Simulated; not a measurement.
# Run report: MnV, single-point calculation

System: MnV (2 atoms in the cell).
Method: DFT PBEsol, scalar-relativistic, plane waves, PAW, no spin polarisation.

The structure derives from an entry of the Crystallography Open Database. It belongs to a series of runs on one base structure; here: states of the whole zone by energy, transport at constant relaxation time.

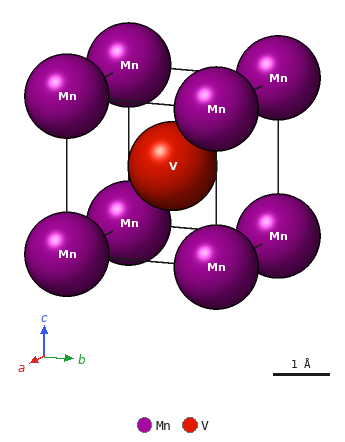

**Figure 1.** The input geometry (spheres-only view of the cell of the calculation, seen slightly off an axis). An atom can appear more than once, as a periodic image.

The input:
```yaml
crystal:
  lattice:
    - [2.9, 0.0, 0.0]
    - [0.0, 2.9, 0.0]
    - [0.0, 0.0, 2.9]
  atoms:
    - { symbol: Mn, position: [0.0, 0.0, 0.0] }
    - { symbol: V, position: [0.5, 0.5, 0.5] }
basis:
  ecutwfc: 420
  ecutrho_ratio: 4
kpoints:
  mp_grid: { grid: [12, 12, 12] }
hamiltonian:
  xc: pbesol
scf:
  occupations: { method: gaussian, width: 0.05 }
output:
  forces: true
  stress: true
  eigenvalues: true
  states_by_energy: { minimum_broadening: 0.025 }
```

Command:
```bash
dft run input.yaml --threads 4 --pin off --max-ram 9216MiB --backend cpu --events-out ev --progress --plain --runs-dir out
```

Log:
```
Engine: dft, x86_64-unknown-linux-gnu
Pseudopotentials: kind: paw
Pseudopotential: Mn, paw, valence charge 15, recommended cutoff 420 eV (normal), Mn.paw
Pseudopotential: V, paw, valence charge 13, recommended cutoff 420 eV (normal), V.paw
Functional definition: PBEsol
  exchange = pbesol_x
  correlation = pbesol_c
Crystal: 2 atoms, lattice volume = 24.389 Å³
Basis set: ecut = 420 eV, 461 PW (Γ), exchange–correlation on 40×40×40 points (8 copies of the dense FFT grid, shifted against one another)
Bands: 18, of which v1, the nominal top of the filled ones, is band 14 counted from 1 (13 counted from 0)
Symmetry: 48 space group operations
Space group: Pm-3m (ITA 221), of the structure as read, at distance tolerance 2.9e-5 Å
k-points: 84 of 1728
Non-local potential: Mn, projectors of the file, l = 0: 3, l = 1: 2, l = 2: 3, l = 3: 1
Non-local potential: V, projectors of the file, l = 0: 3, l = 1: 2, l = 2: 3, l = 3: 1
PAW form: soft (Blöchl's): semilocal exchange-correlation on the pseudo side does not see the compensation charge
PAW frozen core: Mn, regenerated for the run's functional, and the local potential with it (the file was generated under x = pbe(κ = 0.804, μ = 0.2195149727645171), c = pbe(β = 0.06672455060314922))
PAW frozen core: V, regenerated for the run's functional, and the local potential with it (the file was generated under x = pbe(κ = 0.804, μ = 0.2195149727645171), c = pbe(β = 0.06672455060314922))
PAW one-centre angular grid: Mn, 590 points (default); XC on 64 Gauss nodes
PAW one-centre angular grid: V, 590 points (default); XC on 64 Gauss nodes
Initial density: superposition of atomic densities (neutral atoms: chi_scale 0, normalization atom), corrected by the library's trained network
Initial wavefunctions: pseudopotential atomic-orbital guess
Functional: x = pbesol(κ = 0.804, μ = 0.12345679012345678), c = pbesol(β = 0.046)
SCF iter   1: F=—  HF=-6754.618651 eV  |F-HF|=—  |Δ(HF+E_count)|=         —  Δρ=1.34e-2  dr2=2.71e-2  ethr=1.77e-3  ⟨swp⟩=3.8  Hψ=5472  notcnv=0
preconditioner: auto → none  [insulator: Δε(μ)=0.114 eV  Ē_g=3.610 eV  σ=0.050 eV  W_gap=0.89  n_scr=6 (ndim 8)  ℏωp=26.0 eV  f_vac=0.000  D(μ)=0.18/eV (n_scr^D=0)  ε∞_Penn≈53.1]
SCF iter   2: F=—  HF=-6754.612156 eV  |F-HF|=—  |Δ(HF+E_count)|=   6.49e-3  Δρ=5.52e-3  dr2=4.64e-3  ethr=9.69e-5  ⟨swp⟩=3.0  Hψ=3671  notcnv=0  defer=3
SCF iter   3: F=—  HF=-6754.611220 eV  |F-HF|=—  |Δ(HF+E_count)|=   9.36e-4  Δρ=1.94e-3  dr2=3.65e-4  ethr=1.66e-5  ⟨swp⟩=2.0  Hψ=2314  notcnv=0  defer=3
SCF iter   4: F=—  HF=-6754.611217 eV  |F-HF|=—  |Δ(HF+E_count)|=   3.25e-6  Δρ=6.19e-5  dr2=4.78e-7  ethr=1.30e-6  ⟨swp⟩=1.0  Hψ=1509  notcnv=0  defer=3
SCF iter   5: F=—  HF=-6754.611287 eV  |F-HF|=—  |Δ(HF+E_count)|=   7.05e-5  Δρ=9.89e-6  dr2=1.75e-8  ethr=1.71e-9  ⟨swp⟩=2.2  Hψ=2516  notcnv=0  defer=3
SCF iter   6: F=-6754.611287 eV  HF=-6754.611287 eV  |F-HF|=1.43e-10  |Δ(HF+E_count)|=  5.20e-10  Δρ=1.20e-6  dr2=2.28e-10  ethr=6.24e-11  ⟨swp⟩=2.3  Hψ=4736  notcnv=0
SCF 1 converged in 6 iterations: F = -6754.611287 eV  dr2 = 2.28e-10
  greatest PAW one-centre occupation: 1.000 electrons in one spin orbital (limit 2), on the Mn atom at site 0 (counted from 0), in its partial waves of l = 0
NSCF: frozen V_eff on 8 k-points
SCF converged after 6 iterations
Free energy (F): -6754.611287 eV
Harris-Foulkes:  -6754.611287 eV  (|F-HF|=1.43e-10)
Internal energy: -6754.610920 eV  (E = F + TS)
E sigma→0 (E₀):  -6754.611103 eV
Entropy (-TS):   -0.000367 eV (-0.184 meV/atom)
Fermi energy:    18.136946 eV
--- Per-component energies (eV) ---
  E_band       = -319.010089
  E_kinetic    = 643.890152
  E_local      = -2530.498942  (includes V_loc(G=0)·N_el)
  E_nonlocal   = 192.095419
  E_hartree    = 1088.253980
  E_xc         = -244.550293
  E_vxc        = -312.878967  (∫ρ·V_xc dr)
  E_paw        = -2352.249073  (= ΣΔE_a)
  E_vpaw       = -488.125763  (= ΣTr[D̂ρ^β])
  E_aug_tail   = 0.000265  (compensation charges beyond the density's cutoff)
  E_ewald      = -3551.871757
  E_core_change = 0.319329  (= ΣΔE_core)
  E_smearing   = -0.000367  (= −TS)
  E_closure    = -0.000000  (closes the sum)
  Σ components = -6754.611287   (vs F -6754.611287, Δ=0.00e0)
--- Forces (eV/Å), atoms counted from 1 ---
  atom   1  Mn    -0.00000000     0.00000000    -0.00000000
  atom   2  V      0.00000000     0.00000000     0.00000000
  max |Σ_I F_I| component: 1.43e-29 eV/Å
--- Stress (GPa, compression-positive) ---
      -15.149044       0.000000       0.000000
        0.000000     -15.149044       0.000000
        0.000000       0.000000     -15.149044
  P = ⅓ Tr σ = -15.1490 GPa (-151.490 kbar)
--- Band table (eV; the first three rows and the last of 84) ---
  k-point 0: bands = ["-60.6768", "-45.9020", "-29.5216", "-29.5216", "-29.5216", "-19.7209", "-19.7209", "-19.7209", "10.5172", "14.1872", "14.1872", "17.3558", "17.3558", "17.3558", "19.3533", "19.3533", "20.7951", "20.7951"]
  k-point 1: bands = ["-60.6762", "-45.9006", "-29.5269", "-29.5208", "-29.5208", "-19.7377", "-19.7204", "-19.7204", "10.6640", "14.2619", "14.2668", "17.3480", "17.3480", "17.4006", "19.2546", "19.3911", "20.5998", "20.5998"]
  k-point 2: bands = ["-60.6748", "-45.8969", "-29.5413", "-29.5186", "-29.5186", "-19.7834", "-19.7190", "-19.7190", "11.0927", "14.4796", "14.4829", "17.3332", "17.3332", "17.5313", "18.9674", "19.4955", "20.1143", "20.1143"]
  k-point 83: bands = ["-60.6539", "-45.8325", "-29.5881", "-29.5881", "-29.5881", "-19.9158", "-19.9158", "-19.9158", "16.0372", "16.0372", "16.0372", "16.0414", "16.0414", "16.0414", "18.9837", "18.9837", "20.5608", "20.5608"]
```

Summary:

- outcome: converged
- space group (tolerance 0.01 Å): Pm-3m (221)
- electrons treated: 28
- free energy: −6754.6113 eV
- Fermi energy: 18.137 eV
- gap on the k-point mesh: none (metallic)
- pressure: −15.15 GPa
- largest force (length of the vector): under 0.001 eV/Å
- hardware: 4 threads of AMD EPYC (Zen 3), 32 GiB of memory available, shared host
- wall time: 28 s (CPU time 1.8 min)
- peak memory: 0.97 GiB

Notes:

The run has no spin polarisation, so a magnetic state may lie lower. The cell is under a tension of 15.1 GPa at this level, so it is not at its equilibrium volume.
